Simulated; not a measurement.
# C₃H₃ radical: one molecule under many settings, part 2 of 2

Gaussian basis; the settings change from run to run. Earlier steps stand in the parts before.

## (6) r2SCAN/6-31G*

This run has relativity set to scalar, high accuracy.

The input, in.yaml:

```yaml
crystal:
  periodic: [false, false, false]
  atoms:
    - {symbol: C, position_ang: [-1.297368, -0.372151, -0.660545]}
    - {symbol: C, position_ang: [-0.243368, -0.069746, -0.123931]}
    - {symbol: C, position_ang: [0.933661, 0.267858, 0.475357]}
    - {symbol: H, position_ang: [-2.215947, -0.635850, -1.128174]}
    - {symbol: H, position_ang: [1.864947, 0.234429, -0.075884]}
    - {symbol: H, position_ang: [0.958076, 0.575450, 1.513176]}
basis:
  gaussian: {orbitals: "6-31G*"}
magnetization: {spin_polarized: true, initial_magnetization: 1}
hamiltonian: {xc: {name: r2SCAN}, pseudopotentials: {relativity: scalar}}
accuracy: high
output: {forces: true}
```

Started as:

```
dft run in.yaml --threads 4 --pin off --events-out ev --progress --plain --max-ram 10444MiB
```

Log, shortened:

```text
Functional definition: r2SCAN
  name "r2SCAN"
  cite "Furness, Kaplan, Ning, Perdew & Sun, J. Phys. Chem. Lett. 11, 8208 (2020) doi:10.1021/acs.jpclett.0c02405"
  cite "Furness, Kaplan, Ning, Perdew & Sun, J. Phys. Chem. Lett. 11, 9248 (2020) doi:10.1021/acs.jpclett.0c03077"
  parent r2scan
[...]
1068 factors; integrals over basis functions are off by at most 2.8e-9 eV
[...]
mean field -3155.59145400 eV, -115.9658469980 hartree, gradient 1.6e-8 eV, S^2 0.784622; 0 other end points of the search recorded, 0 dependent functions left out
[...]
reference -3155.59145487 eV, -115.9658470298 hartree; 11, 10 occupied and 40, 41 virtual orbitals, 1068 factors
Total energy: -3155.59145487 eV, -115.9658470298 hartree
Relativity: scalar
Atom 0 at    -1.297368    -0.372151    -0.660545 Å, force    -0.815612    -0.233961    -0.415257 eV/Å
Atom 1 at    -0.243368    -0.069746    -0.123931 Å, force     0.650516     0.186306     0.331366 eV/Å
Atom 2 at     0.933661     0.267858     0.475357 Å, force     0.074847     0.021690     0.037950 eV/Å
Atom 3 at    -2.215947    -0.635850    -1.128174 Å, force    -0.098590    -0.028190    -0.050234 eV/Å
Atom 4 at     1.864947     0.234429    -0.075884 Å, force     0.140700     0.009689    -0.032956 eV/Å
Atom 5 at     0.958076     0.575450     1.513176 Å, force     0.048138     0.044466     0.129131 eV/Å
Dipole moment:     0.008707     0.002461     0.004445 e Å
```

Wall time 1.9 s (4 threads of Arm Neoverse V2, shared host).

Largest force 0.945 eV/Å, dipole 0.05 D, ⟨S²⟩ 0.785.

## (7) r2SCANh/STO-3G

This run has D3(BJ) dispersion.

in.yaml: that of step 6 with these lines changed.

```diff
@@ -10,6 +10,5 @@
 basis:
-  gaussian: {orbitals: "6-31G*"}
+  gaussian: {orbitals: STO-3G}
 magnetization: {spin_polarized: true, initial_magnetization: 1}
-hamiltonian: {xc: {name: r2SCAN}, pseudopotentials: {relativity: scalar}}
-accuracy: high
+hamiltonian: {xc: {name: r2SCANh}, dispersion: d3bj}
 output: {forces: true}
```

Launched as before.

Log, shortened:

```text
Warning: the engine holds no damping parameters fitted to this dispersion correction and functional, so the run takes those fitted to r2scanh beside the three-body term, which d3bj leaves out (hamiltonian.dispersion, under Limitations)
Functional definition: r2SCANh
  name "r2SCANh"
  cite "Bursch, Neugebauer, Ehlert & Grimme, J. Chem. Phys. 156, 134105 (2022) doi:10.1063/5.0086040"
  cite "Furness, Kaplan, Ning, Perdew & Sun, J. Phys. Chem. Lett. 11, 8208 (2020) doi:10.1021/acs.jpclett.0c02405"
  cite "Furness, Kaplan, Ning, Perdew & Sun, J. Phys. Chem. Lett. 11, 9248 (2020) doi:10.1021/acs.jpclett.0c03077"
  parent r2scan
[...]
241 factors; integrals over basis functions are off by at most 2.8e-5 eV
[...]
mean field -3115.39348441 eV, -114.4885988626 hartree, gradient 3.3e-5 eV, S^2 0.800396; 0 other end points of the search recorded, 0 dependent functions left out
[...]
reference -3115.39348887 eV, -114.4885990266 hartree; 11, 10 occupied and 7, 8 virtual orbitals, 241 factors
Total energy: -3115.41473035 eV, -114.4893796363 hartree
Atom 0 at    -1.297368    -0.372151    -0.660545 Å, force     0.275692     0.079110     0.140362 eV/Å
Atom 1 at    -0.243368    -0.069746    -0.123931 Å, force    -0.912597    -0.262037    -0.464481 eV/Å
Atom 2 at     0.933661     0.267858     0.475357 Å, force     0.558084     0.160262     0.283985 eV/Å
Atom 3 at    -2.215947    -0.635850    -1.128174 Å, force    -0.513900    -0.147360    -0.261675 eV/Å
Atom 4 at     1.864947     0.234429    -0.075884 Å, force     0.480462     0.015800    -0.171629 eV/Å
Atom 5 at     0.958076     0.575450     1.513176 Å, force     0.112257     0.154225     0.473438 eV/Å
Dipole moment:    -0.000621    -0.000201    -0.000309 e Å
```

Wall time 0.6 s (4 threads of Arm Neoverse V2, shared host).

Largest force 1.057 eV/Å, dipole 0.00 D, ⟨S²⟩ 0.800.

## (8) BHLYP/STO-3G

This run has D3(BJ) with three-body dispersion, high accuracy, the search for lower states set to off.

in.yaml: that of step 7 with these lines changed.

```diff
@@ -12,3 +12,5 @@
 magnetization: {spin_polarized: true, initial_magnetization: 1}
-hamiltonian: {xc: {name: r2SCANh}, dispersion: d3bj}
+hamiltonian: {xc: {name: BHLYP}, dispersion: d3bjatm}
+accuracy: high
+scf: {lower_state_search: off}
 output: {forces: true}
```

The command is unchanged.

Log, shortened:

```text
Functional definition: BHLYP
  name "BHLYP"
  cite "Becke, J. Chem. Phys. 98, 1372 (1993) doi:10.1063/1.464304"
  cite "Becke, Phys. Rev. A 38, 3098 (1988) doi:10.1103/PhysRevA.38.3098"
  cite "Lee, Yang & Parr, Phys. Rev. B 37, 785 (1988) doi:10.1103/PhysRevB.37.785"
[...]
317 factors; integrals over basis functions are off by at most 2.0e-8 eV
[...]
mean field -3115.20956584 eV, -114.4818399797 hartree, gradient 1.1e-8 eV, S^2 0.818553; 0 other end points of the search recorded, 0 dependent functions left out
[...]
reference -3115.20958554 eV, -114.4818407037 hartree; 11, 10 occupied and 7, 8 virtual orbitals, 317 factors
Total energy: -3115.31378038 eV, -114.4856697935 hartree
Atom 0 at    -1.297368    -0.372151    -0.660545 Å, force     1.375914     0.394706     0.700526 eV/Å
Atom 1 at    -0.243368    -0.069746    -0.123931 Å, force    -2.255844    -0.647415    -1.148357 eV/Å
Atom 2 at     0.933661     0.267858     0.475357 Å, force     0.829454     0.238109     0.422144 eV/Å
Atom 3 at    -2.215947    -0.635850    -1.128174 Å, force    -0.319746    -0.091600    -0.162842 eV/Å
Atom 4 at     1.864947     0.234429    -0.075884 Å, force     0.271097     0.020783    -0.056343 eV/Å
Atom 5 at     0.958076     0.575450     1.513176 Å, force     0.099125     0.085416     0.244872 eV/Å
Dipole moment:    -0.008962    -0.002592    -0.004556 e Å
Checks for a lower state left out: stability, starts, cluster_reference, orbital_swaps, neighbouring_geometries, increment
```

Run time: 0.4 s. Hardware: 4 threads of Arm Neoverse V2, shared host.

Largest force 2.613 eV/Å, dipole 0.05 D, ⟨S²⟩ 0.819.

## (9) wB97X/def2-mTZVPP

Options: charge -1, multiplicity 1.

in.yaml: that of step 8 with these lines changed.

```diff
@@ -10,7 +10,4 @@
 basis:
-  gaussian: {orbitals: STO-3G}
-magnetization: {spin_polarized: true, initial_magnetization: 1}
-hamiltonian: {xc: {name: BHLYP}, dispersion: d3bjatm}
-accuracy: high
-scf: {lower_state_search: off}
-output: {forces: true}
+  gaussian: {orbitals: def2-mTZVPP}
+total_charge: -1
+hamiltonian: {xc: {name: wB97X}}
```

Launched as before.

Log, shortened:

```text
Functional definition: wB97X
  name "wB97X"
  cite "Chai & Head-Gordon, J. Chem. Phys. 128, 084106 (2008) doi:10.1063/1.2834918"
  cite "Becke, J. Chem. Phys. 107, 8554 (1997) doi:10.1063/1.475007"
[...]
  # The coefficients of nought are those of the uniform gas.
[...]
      + exact_x_lr(omega)
[...]
      + integral(e_c_pw_opposite_spin*poly(b97_u_opposite, 1, cos1, cos2, cos3, cos4))
726 factors; their error is unknown
150 factors; integrals over basis functions are off by at most 1.2e-5 eV
[...]
mean field -3156.97765169 eV, -116.0167888232 hartree, gradient 2.7e-5 eV, S^2 0.000000; 0 other end points of the search recorded, 0 dependent functions left out
reference -3156.97762782 eV, -116.0167879461 hartree; 11, 11 occupied and 61, 61 virtual orbitals, 726 factors
Total energy: -3156.97762782 eV, -116.0167879461 hartree
```

It took 0.7 s on 4 threads of Arm Neoverse V2, shared host.

## (10) LC-wPBE/ANO-RCC-VTZP

Set apart from the defaults: density fitting with cc-pVTZ-jkfit.

in.yaml: that of step 9 with these lines changed.

```diff
@@ -10,4 +10,4 @@
 basis:
-  gaussian: {orbitals: def2-mTZVPP}
-total_charge: -1
-hamiltonian: {xc: {name: wB97X}}
+  gaussian: {orbitals: ANO-RCC-VTZP, fitting: {mean_field: cc-pVTZ-jkfit}}
+magnetization: {spin_polarized: true, initial_magnetization: 1}
+hamiltonian: {xc: {name: LC-wPBE}}
```

The command is unchanged.

Log, shortened:

```text
Functional definition: LC-wPBE
  name "LC-wPBE"
  cite "Vydrov & Scuseria, J. Chem. Phys. 125, 234109 (2006) doi:10.1063/1.2409292"
  cite "Heyd & Scuseria, J. Chem. Phys. 120, 7274 (2004) doi:10.1063/1.1668634"
  cite "Ernzerhof & Perdew, J. Chem. Phys. 109, 3313 (1998) doi:10.1063/1.476928"
  cite "Perdew, Burke & Ernzerhof, Phys. Rev. Lett. 77, 3865 (1996) doi:10.1103/PhysRevLett.77.3865"
  parent pbe
[...]
327 factors; integrals over basis functions are off by at most 4.2e-1 eV
327 factors; integrals over basis functions are off by at most 8.9e-3 eV
[...]
mean field -3156.59826774 eV, -116.0028467204 hartree, gradient 8.3e-5 eV, S^2 0.798421; 0 other end points of the search recorded, 0 dependent functions left out
reference -3156.59826775 eV, -116.0028467206 hartree; 11, 10 occupied and 121, 122 virtual orbitals, 327 factors
Total energy: -3156.59826775 eV, -116.0028467206 hartree
Relativity: scalar
```

It took 1.2 s on 4 threads of Arm Neoverse V2, shared host.

⟨S²⟩ 0.798.

## (11) The runs in one table

```csv
level,charge,multiplicity,geometry,functions,energy (eV),time
wB97/def2-TZVPD,0,2,relaxed,138,-3156.675,5.5 s
r2SCANh/aug-cc-pVDZ,0,2,shaken,96,-3153.002,1.6 s
CCSD(T)/ANO-RCC-VTZP,0,2,"shaken, point charge",132,-3150.409,50 s
MP2/def2-TZVPD,0,2,scaled,138,-3148.139,4.4 s
r2SCAN/6-31G*,0,2,relaxed,51,-3155.591,1.9 s
r2SCANh/STO-3G,0,2,relaxed,18,-3115.415,0.6 s
BHLYP/STO-3G,0,2,relaxed,18,-3115.314,0.4 s
wB97X/def2-mTZVPP,-1,1,relaxed,72,-3156.978,0.7 s
LC-wPBE/ANO-RCC-VTZP,0,2,relaxed,132,-3156.598,1.2 s
```

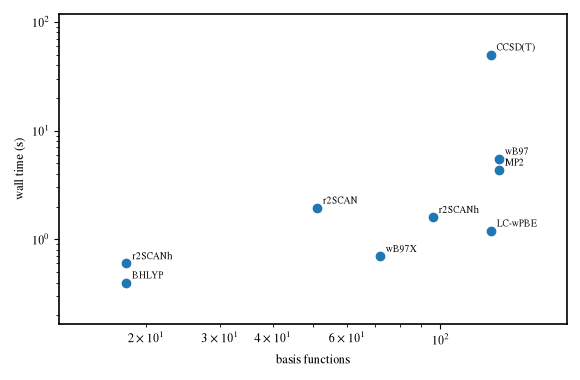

Wall time against the number of basis functions (shared host).

## (12) Outcome

This closing draws on all 2 parts.

| quantity | value |
| --- | --- |
| runs | 9 |
| quickest | BHLYP/STO-3G, 0.4 s |
| slowest | CCSD(T)/ANO-RCC-VTZP, 50 s |
| spread of total energies, same state and geometry | 41.4 eV |
| dipole, same state and geometry | 0.00 to 0.18 D |

What this shows: CCSD(T)/ANO-RCC-VTZP took 125 times as long as BHLYP/STO-3G. The jobs differ in tasks and options as well as level. The totals spread over 41 eV; they can't be compared across methods or bases. At the PBE0-D4/def2-TZVP geometry and in the same state, runs without warnings or point charges leave forces up to 2.61 eV/Å (BHLYP/STO-3G), against 26.5 eV/Å where the atoms were moved.
